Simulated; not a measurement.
# Li3MnP2: a trial structure relaxed, part 2 of 3

Aim: relax Li3MnP2 from this start, structure listed in a database for this formula (P4_2/nmc, No. 137), and see where it ends.

DFT PBE, scalar-relativistic, plane waves, PAW. The steps go on from the part before.

**3. A loose first relaxation (candidate A)**

input.yaml reads:

```yaml
crystal:
  lattice:
    - [3.962685, 0.0, 0.0]
    - [0.0, 3.962685, 0.0]
    - [0.0, 0.0, 11.203649]
  atoms:
    - { symbol: Li, position: [0.5, 0.5, 0.75073] }
    - { symbol: Li, position: [0.0, 0.0, 0.5] }
    - { symbol: Li, position: [0.0, 0.0, 0.74927] }
    - { symbol: Li, position: [0.0, 0.0, 0.25073] }
    - { symbol: Li, position: [0.5, 0.5, 0.0] }
    - { symbol: Li, position: [0.5, 0.5, 0.24927] }
    - { symbol: Mn, position: [0.0, 0.0, 0.0], spin: 3.33 }
    - { symbol: Mn, position: [0.5, 0.5, 0.5], spin: 3.33 }
    - { symbol: P, position: [0.0, 0.5, 0.105271] }
    - { symbol: P, position: [0.0, 0.5, 0.605271] }
    - { symbol: P, position: [0.5, 0.0, 0.894729] }
    - { symbol: P, position: [0.5, 0.0, 0.394729] }
basis:
  ecutwfc: 420
kpoints:
  mp_grid: { grid: [4, 4, 2] }
hamiltonian:
  xc: pbe
scf:
  occupations: { method: gaussian, width: 0.1 }
  lower_state_search: "off"
output:
  forces: true
  stress: true
  eigenvalues: true
  populations: true
magnetization:
  spin_polarized: true
relax:
  adjacent_minimum: "off"
  f_tol: 0.04
  max_steps: 70
  cell: { stress_tol: 0.4 }
```

On the command line:

```sh
dft run input.yaml --threads 1 --pin off --max-ram 2560MiB --backend cpu --events-out ev --progress --plain --runs-dir out
```

Log:

```text
Warning: RAYON_NUM_THREADS=1 ignored (pool sized by the plan → 1); use --threads N
Engine: dft, aarch64-unknown-linux-gnu
Pseudopotentials: kind: paw
Pseudopotential: Li, paw, valence charge 3, recommended cutoff 420 eV (normal), Li.paw
Pseudopotential: Mn, paw, valence charge 15, recommended cutoff 420 eV (normal), Mn.paw
Pseudopotential: P, paw, valence charge 5, recommended cutoff 420 eV (normal), P.paw
Functional definition: PBE
  parameter kappa = 0.804
  parameter beta = 0.06672455060314922
  exchange = pbe_x(kappa = kappa, mu = beta*pi^2/3)
  correlation = pbe_c(beta = beta)
Crystal: 12 atoms, lattice volume = 175.929 Å³
Basis set: ecut = 420 eV, 3413 PW (Γ), exchange–correlation on 54×54×150 points (8 copies of the dense FFT grid, shifted against one another)
Bands: 50, of which v1, the nominal top of the filled ones, is band 34 counted from 1 (33 counted from 0)
Symmetry: 16 space group operations
Space group: P42/nmc (ITA 137), of the structure as read, at distance tolerance 5.6e-5 Å
Magnetic group: BNS 137.507 (UNI 1167), of the structure as read, at distance tolerance 5.6e-5 Å
k-points: 12 of 32
Non-local potential: Li, projectors of the file, l = 0: 3, l = 1: 2, l = 2: 1
Non-local potential: Mn, projectors of the file, l = 0: 3, l = 1: 2, l = 2: 3, l = 3: 1
Non-local potential: P, projectors of the file, l = 0: 2, l = 1: 2, l = 2: 2
PAW form: soft (Blöchl's): semilocal exchange-correlation on the pseudo side does not see the compensation charge
PAW one-centre angular grid: Li, 110 points (default); XC on 64 Gauss nodes
PAW one-centre angular grid: Mn, 590 points (default); XC on 64 Gauss nodes
PAW one-centre angular grid: P, 110 points (default); XC on 64 Gauss nodes
Initial density: superposition of atomic densities (chi_scale 0.1, normalization cell, long waves kept (reshape's long-wave potential 0.01 eV rms))
Starting moments: Σ|m| = 6.66 μB on 2 of 12 sites
Initial wavefunctions: pseudopotential atomic-orbital guess
Functional: x = pbe(κ = 0.804, μ = 0.2195149727645171), c = pbe(β = 0.06672455060314922)
SCF iter   1: F=—  HF=-12056.334957 eV  |F-HF|=—  |Δ(HF+E_count)|=         —  Δρ=7.43e-2 (↑2.87e-2 ↓7.43e-2)  dr2=2.36e1  dr2_m=9.81e-1  M=5.015 μB ∫|m|=5.476 μB  β_m=0.30  ethr=3.10e-3  ⟨swp⟩=9.5  Hψ=5855  notcnv=0  defer=44
preconditioner: auto → Kerker (q_TF=auto, 2.329 Å⁻¹)  [metal: Δε(μ)=0.024 eV  Ē_g=7.937 eV  σ=0.100 eV  W_gap=0.13  n_scr=48 (ndim 8)  ℏωp=17.7 eV  f_vac=0.000  D(μ)=8.81/eV (n_scr^D=74)]
spin=Collinear: Kerker preconditioning applied to the charge; magnetization (m = ρ↑ − ρ↓) channel mixes plain (no charge-response kernel on spin).
SCF iter   2: F=—  HF=-12055.399856 eV  |F-HF|=—  |Δ(HF+E_count)|=   9.35e-1  Δρ=3.24e-2 (↑2.94e-2 ↓3.24e-2)  dr2=6.61e0  dr2_m=5.69e-2  M=7.336 μB ∫|m|=7.560 μB  β_m=0.30  ethr=3.10e-3  ⟨swp⟩=3.7  Hψ=2630  notcnv=0  defer=198
preconditioner: auto → Resta (q_TF=auto, 2.329 Å⁻¹)  ε∞=6.0  [insulator: Δε(μ)=0.134 eV  Ē_g=7.954 eV  σ=0.100 eV  W_gap=0.60  n_scr=48 (ndim 8)  ℏωp=17.7 eV  f_vac=0.000  D(μ)=4.43/eV (n_scr^D=26)  ε∞_Penn≈6.0]
spin=Collinear: Resta preconditioning applied to the charge; magnetization (m = ρ↑ − ρ↓) channel mixes plain (no charge-response kernel on spin).
SCF iter   3: F=—  HF=-12054.613936 eV  |F-HF|=—  |Δ(HF+E_count)|=   7.86e-1  Δρ=1.25e-2 (↑8.59e-3 ↓1.25e-2)  dr2=8.66e-1  dr2_m=3.94e-2  M=7.189 μB ∫|m|=7.470 μB  β_m=0.30  ethr=3.10e-3  ⟨swp⟩=2.7  Hψ=1857  notcnv=0  defer=188
Mixer restart at iter 3: flushing history
spin-set hold released at iteration 3 (the charge has settled, or the pull on large starting moments outlasts its swing): the magnetisation degrees of freedom join the quasi-Newton model from the next iteration; the mixer history was flushed
SCF iter   4: F=—  HF=-12054.543045 eV  |F-HF|=—  |Δ(HF+E_count)|=   7.09e-2  Δρ=7.50e-3 (↑7.50e-3 ↓7.48e-3)  dr2=5.13e-1  dr2_m=1.81e-2  M=7.109 μB ∫|m|=7.422 μB  β_m=0.44  ethr=1.27e-3  ⟨swp⟩=2.3  Hψ=1256  notcnv=0  defer=187
SCF iter   5: F=—  HF=-12054.514599 eV  |F-HF|=—  |Δ(HF+E_count)|=   2.84e-2  Δρ=8.23e-3 (↑4.77e-3 ↓8.23e-3)  dr2=3.10e-1  dr2_m=1.68e-2  M=7.258 μB ∫|m|=7.589 μB  β_m=0.55  ethr=7.55e-4  ⟨swp⟩=2.0  Hψ=1257  notcnv=0  defer=187
SCF iter   6: F=—  HF=-12054.503350 eV  |F-HF|=—  |Δ(HF+E_count)|=   1.12e-2  Δρ=2.74e-3 (↑1.25e-3 ↓2.74e-3)  dr2=2.74e-2  dr2_m=3.28e-3  M=7.312 μB ∫|m|=7.695 μB  β_m=0.82  ethr=4.55e-4  ⟨swp⟩=2.8  Hψ=1763  notcnv=0  defer=187
SCF iter   7: F=—  HF=-12054.508262 eV  |F-HF|=—  |Δ(HF+E_count)|=   4.91e-3  Δρ=5.65e-4 (↑4.81e-4 ↓5.65e-4)  dr2=2.50e-3  dr2_m=2.08e-5  M=7.338 μB ∫|m|=7.745 μB  β_m=0.91  ethr=4.03e-5  ⟨swp⟩=2.1  Hψ=1459  notcnv=0  defer=187
SCF iter   8: F=—  HF=-12054.508405 eV  |F-HF|=—  |Δ(HF+E_count)|=   1.43e-4  Δρ=3.32e-4 (↑3.32e-4 ↓2.31e-4)  dr2=5.40e-4  dr2_m=6.24e-6  M=7.343 μB ∫|m|=7.749 μB  β_m=0.90  ethr=3.68e-6  ⟨swp⟩=1.9  Hψ=1120  notcnv=0  defer=184
SCF iter   9: F=—  HF=-12054.508407 eV  |F-HF|=—  |Δ(HF+E_count)|=   1.50e-6  Δρ=5.73e-5 (↑2.85e-5 ↓5.73e-5)  dr2=1.36e-5  dr2_m=5.43e-7  M=7.351 μB ∫|m|=7.756 μB  β_m=0.95  ethr=7.94e-7  ⟨swp⟩=2.1  Hψ=1393  notcnv=0  defer=184
SCF iter  10: F=—  HF=-12054.508402 eV  |F-HF|=—  |Δ(HF+E_count)|=   4.25e-6  Δρ=2.26e-5 (↑7.74e-6 ↓2.26e-5)  dr2=2.21e-6  dr2_m=1.18e-7  M=7.351 μB ∫|m|=7.756 μB  β_m=0.97  ethr=1.99e-8  ⟨swp⟩=2.2  Hψ=1426  notcnv=0  defer=184
iter 11 did not close the SCF: its close was put off until two iterations running show no level that it waits for move by more than its bar (scf_convergence_deferred on its scf_iter line)
SCF iter  11: F=-12054.508402 eV  HF=-12054.508402 eV  |F-HF|=1.24e-8  |Δ(HF+E_count)|=   5.53e-8  Δρ=2.45e-6 (↑1.82e-6 ↓2.45e-6)  dr2=2.54e-8  dr2_m=6.35e-10  M=7.350 μB ∫|m|=7.756 μB  β_m=0.99  ethr=1.47e-10  ⟨swp⟩=11.6  Hψ=7061  notcnv=0
iter 12 did not close the SCF: its close was put off until two iterations running show no level that it waits for move by more than its bar (scf_convergence_deferred on its scf_iter line)
SCF iter  12: F=-12054.508402 eV  HF=-12054.508402 eV  |F-HF|=4.37e-11  |Δ(HF+E_count)|=   2.12e-9  Δρ=3.32e-7 (↑3.32e-7 ↓2.93e-7)  dr2=6.22e-10  dr2_m=2.53e-11  M=7.350 μB ∫|m|=7.756 μB  β_m=0.99  ethr=3.73e-11  ⟨swp⟩=1.7  Hψ=2923  notcnv=0
SCF iter  13: F=-12054.508402 eV  HF=-12054.508402 eV  |F-HF|=3.64e-12  |Δ(HF+E_count)|=  1.64e-10  Δρ=9.33e-8 (↑6.52e-8 ↓9.33e-8)  dr2=2.17e-11  dr2_m=5.79e-12  M=7.350 μB ∫|m|=7.756 μB  ethr=1.00e-12  ⟨swp⟩=1.0  Hψ=2805  notcnv=0
SCF 1 converged in 13 iterations: F = -12054.508402 eV  dr2 = 2.17e-11
relax step   1: F+E_penalty+E_count = -12054.50840225 eV  Δ(F+E_penalty+E_count) = +0.000e0 eV  max|allowed force component| = 1.054e0 eV/Å  Δτ_max = 0.0000 Å  P = +6.053 GPa  Ω = 175.929 Å³  (13 SCF iters, dr2 threshold 1.00e-7 eV, accepted)
[... 20 lines left out ...]
relax step   2: F+E_penalty+E_count = -12054.85057362 eV  Δ(F+E_penalty+E_count) = -3.422e-1 eV  max|allowed force component| = 5.498e-1 eV/Å  Δτ_max = 0.0401 Å  P = +2.974 GPa  Ω = 183.132 Å³  energy of the carried Pulay correction = -8.609e-4 eV  (9 SCF iters, dr2 threshold 1.20e-6 eV, accepted)
[... 13 lines left out ...]
relax step   3: F+E_penalty+E_count = -12054.98244570 eV  Δ(F+E_penalty+E_count) = -1.319e-1 eV  max|allowed force component| = 4.197e-2 eV/Å  Δτ_max = 0.0492 Å  P = +0.359 GPa  Ω = 190.316 Å³  energy of the carried Pulay correction = -1.686e-3 eV  (7 SCF iters, dr2 threshold 1.20e-6 eV, accepted)
[... 12 lines left out ...]
relax step   4: F+E_penalty+E_count = -12054.98407654 eV  Δ(F+E_penalty+E_count) = -1.631e-3 eV  max|allowed force component| = 2.108e-3 eV/Å  Δτ_max = 0.0029 Å  P = +0.014 GPa  Ω = 191.422 Å³  energy of the carried Pulay correction = -1.810e-3 eV  (6 SCF iters, dr2 threshold 4.61e-7 eV, accepted)
[... 11 lines left out ...]
relax step   5: F+E_penalty+E_count = -12054.98657744 eV  Δ(F+E_penalty+E_count) = -2.501e-3 eV  max|allowed force component| = 2.105e-3 eV/Å  Δτ_max = 0.0000 Å  P = +0.033 GPa  Ω = 191.422 Å³  stress off target by 6.41e-2 GPa  SCF on the basis re-selected at this cell (its energy is not comparable with the rows above)  (5 SCF iters)
basis re-selected at this cell: Δ(F+E_penalty+E_count) = -2.501e-3 eV, ΔP = +0.019 GPa vs the last step (what re-selecting the basis moved, of the pressure what is left beyond the Pulay correction that the steps carried, after the strain that the cell walked since its last selection, with what the two solves' SCF thresholds leave and, on support functions, any second-order correction that the steps lacked; it is no measure of the basis error at this ecutwfc). The dense FFT grid was sized anew with the basis: this SCF ran on 30×30×80 points, the steps before it on 27×27×75, so part of this shift can come from that change (see relax.cell in the input reference). This SCF's stress stands 6.41e-2 GPa from its target on what of the cell is left free (relax.cell.stress_tol is 4.00e-1 GPa) and its largest allowed force component is 2.10e-3 eV/Å (relax.f_tol is 4.00e-2 eV/Å): within both
SCF converged after 5 iterations
Magnetization: 7.8876 μB (37.9438 up, 30.0562 down)
Absolute magnetization: 8.4939 μB (∫|ρ↑−ρ↓|, with the PAW one-centre terms)
Spin contamination: 0.3983 ħ² per cell (⟨S²⟩ above its minimum at these occupations)
Per-site moments (μB) at R_I (Å): [(0.0233404333374694, 1.0477707028006225), (0.0025393382344645644, 0.9984786629225745), (0.023340433337469744, 1.0477707028006218), (0.023340433337469792, 1.0477707028006218), (0.002539338234464141, 0.9984786629225736), (0.0233404333374694, 1.047770702800622), (3.459847085498924, 0.9984786629225736), (3.459847085498926, 0.9984786629225745), (-0.03165694685254306, 0.9984786629225745), (-0.03165694685254327, 0.9984786629225745), (-0.03165694685254354, 0.9984786629225736), (-0.031656946852543305, 0.9984786629225745)]
Free energy (F): -12054.986577 eV
Harris-Foulkes:  -12054.986577 eV  (|F-HF|=2.46e-9)
Internal energy: -12054.968745 eV  (E = F + TS)
E sigma→0 (E₀):  -12054.977661 eV
Entropy (-TS):   -0.017833 eV (-1.486 meV/atom)
Fermi energy:    5.666956 eV
--- Per-component energies (eV) ---
  E_band       = -1216.880333
  E_kinetic    = 1016.154165
  E_local      = -7083.483936  (includes V_loc(G=0)·N_el)
  E_nonlocal   = 430.224732
  E_hartree    = 2873.615333
  E_xc         = -536.716874
  E_vxc        = -615.497997  (∫ρ·V_xc dr)
  E_paw        = -5009.384293  (= ΣΔE_a)
  E_vpaw       = -711.505616  (= ΣTr[D̂ρ^β])
  E_aug_tail   = 0.000092  (compensation charges beyond the density's cutoff)
  E_ewald      = -3745.377963
  E_smearing   = -0.017833  (= −TS)
  E_closure    = 0.000000  (closes the sum)
  Σ components = -12054.986577   (vs F -12054.986577, Δ=0.00e0)
--- Forces (eV/Å), atoms counted from 1 ---
  atom   1  Li    -0.00000000     0.00000000     0.00210489
  atom   2  Li    -0.00000000     0.00000000    -0.00000000
  atom   3  Li     0.00000000    -0.00000000    -0.00210489
  atom   4  Li     0.00000000    -0.00000000     0.00210489
  atom   5  Li     0.00000000    -0.00000000     0.00000000
  atom   6  Li    -0.00000000     0.00000000    -0.00210489
  atom   7  Mn    -0.00000000     0.00000000    -0.00000000
  atom   8  Mn     0.00000000    -0.00000000     0.00000000
  atom   9  P      0.00000000    -0.00000000    -0.00074698
  atom  10  P     -0.00000000     0.00000000    -0.00074698
  atom  11  P      0.00000000    -0.00000000     0.00074698
  atom  12  P     -0.00000000     0.00000000     0.00074698
  max |Σ_I F_I| component: 2.78e-17 eV/Å
--- Stress (GPa, compression-positive) ---
        0.016984      -0.000000       0.000000
       -0.000000       0.016984      -0.000000
        0.000000      -0.000000       0.064147
  P = ⅓ Tr σ = 0.0327 GPa (0.327 kbar)
--- Band table (eV; the first three rows and the last of 24) ---
  k-point 0 ↑: bands = ["-75.7367", "-75.7367", "-44.5443", "-44.5443", "-44.4367", "-44.4367", "-44.4367", "-44.4367", "-40.0826", "-40.0825", "-40.0572", "-40.0571", "-39.3091", "-39.3091", "-5.0260", "-4.7881", "-4.1690", "-3.8266", "1.4721", "1.7193", "2.0053", "2.0053", "2.0475", "2.1285", "2.1285", "2.2659", "3.0489", "3.0499", "3.6285", "3.6410", "3.6410", "4.1022", "4.1628", "4.1628", "5.6492", "5.8896", "5.8896", "6.7128", "6.8011", "6.8011", "7.9028", "8.6285", "9.2519", "9.3078", "9.9340", "9.9340", "9.9668", "10.1727", "10.1786", "10.3358"]
[... 3 lines left out ...]
--- Relaxed structure (4 steps of the walk, 4 accepted, 1 SCFs on fresh bases) ---
  F+E_penalty+E_count = -12054.98657744 eV   max|allowed force component| = 2.105e-3 eV/Å   (the final SCF, on the basis selected at the relaxed cell)
  cell:  # Å, volume = 191.4220 Å³
    - [4.062608630968095, -1.0215158303319208e-34, -5.448084428436911e-34]
    - [-1.0215158303319208e-34, 4.062608630968095, -1.2258189963983049e-33]
    - [7.701649974521413e-34, -3.4657424885346356e-33, 11.5979699872094]
  atoms:
    - { symbol: Li, position: [0.5, 0.5, 0.7550086747620153] }
    - { symbol: Li, position: [2.0326623885054036e-34, 4.0501367641451694e-36, 0.5] }
    - { symbol: Li, position: [-1.4977912020904693e-33, -8.100273528290595e-36, 0.744991325237985] }
    - { symbol: Li, position: [-4.893071478182993e-34, 1.0125341910363152e-34, 0.25500867476201505] }
    - { symbol: Li, position: [0.5, 0.5, 1.096752015481962e-19] }
    - { symbol: Li, position: [0.5, 0.5, 0.24499132523798497] }
    - { symbol: Mn, position: [-9.965867775274933e-34, -8.100273528290523e-36, 1.096752015481954e-19] }
    - { symbol: Mn, position: [0.5, 0.5, 0.5] }
    - { symbol: P, position: [2.2756705943541185e-34, 0.5, 0.11350187186019581] }
    - { symbol: P, position: [1.2725023445848893e-33, 0.5, 0.6135018718601959] }
    - { symbol: P, position: [0.5, 4.0501367641451694e-36, 0.8864981281398044] }
    - { symbol: P, position: [0.5, 4.050136764145212e-36, 0.38649812813980416] }
--- Löwdin populations: 12 sites ---
  site symbol       q [e]    m [muB]
     0     Li      2.3939     0.0220
     1     Li      2.4067     0.0087
     2     Li      2.3939     0.0220
     3     Li      2.3939     0.0220
     4     Li      2.4067     0.0087
     5     Li      2.3939     0.0220
     6     Mn     14.1572     3.8042
     7     Mn     14.1572     3.8042
     8      P      6.1214    -0.0077
     9      P      6.1214    -0.0077
    10      P      6.1214    -0.0077
    11      P      6.1214    -0.0077
  spilling = 0.011923 (of n_electrons = 68.000000)
```

Run time: 84 s. Hardware: 1 thread of Arm Neoverse V2, shared host; peak memory 0.56 GiB.

Step by step:

| step | energy from step 1 (eV/cell) | largest force component (eV/Å) | pressure (GPa) | volume (Å³) |
| --- | --- | --- | --- | --- |
| 1 | 0.0000 | 1.0535 | 6.05 | 175.93 |
| 2 | -0.3422 | 0.5498 | 2.97 | 183.13 |
| 3 | -0.4740 | 0.0420 | 0.36 | 190.32 |
| 4 | -0.4757 | 0.0021 | 0.01 | 191.42 |
| 5 | -0.4782 | 0.0021 | 0.03 | 191.42 |

Step 1 is the start. Step 5 repeats the geometry before it on a plane-wave basis chosen anew for that cell, so its energy need not be comparable with the rows above.

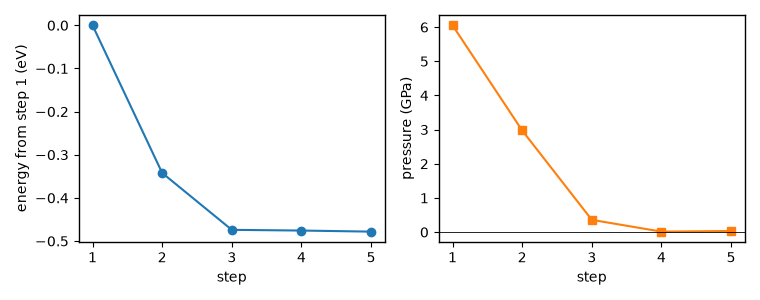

Energy and pressure along the relaxation.

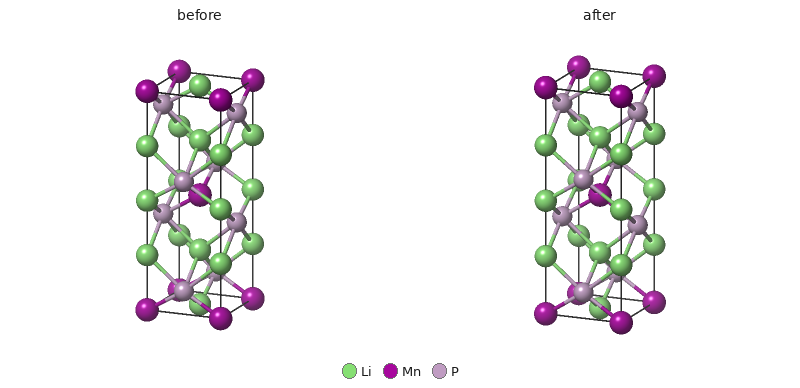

The structure before (left) and after (right) the relaxation, drawn at the same scale.

|  | before | after | change |
| --- | --- | --- | --- |
| a (Å) | 3.963 | 4.063 | +2.5 % |
| b (Å) | 3.963 | 4.063 | +2.5 % |
| c (Å) | 11.204 | 11.598 | +3.5 % |
| volume (Å³/atom) | 14.66 | 15.95 | +8.8 % |
| shortest distance (Å) | 2.306 | 2.421 | +5.0 % |
| space group (0.01 Å) | P4_2/nmc | P4_2/nmc | same |

Forces and stress were held to the start's 16 operations: a distortion of lower symmetry was not tested.

Site by site:

| atom | moment in the atom's sphere (μB) | Löwdin electrons |
| --- | --- | --- |
| Li1 | 0.02 | 2.39 |
| Li2 | 0.00 | 2.41 |
| Li3 | 0.02 | 2.39 |
| Li4 | 0.02 | 2.39 |
| Li5 | 0.00 | 2.41 |
| Li6 | 0.02 | 2.39 |
| Mn7 | 3.46 | 14.16 |
| Mn8 | 3.46 | 14.16 |
| P9 | -0.03 | 6.12 |
| P10 | -0.03 | 6.12 |
| P11 | -0.03 | 6.12 |
| P12 | -0.03 | 6.12 |

The Löwdin counts miss 0.81 of the 68 electrons, which the atomic orbitals do not span, so they are no charges.

(Part 2 of 3 ends here.)
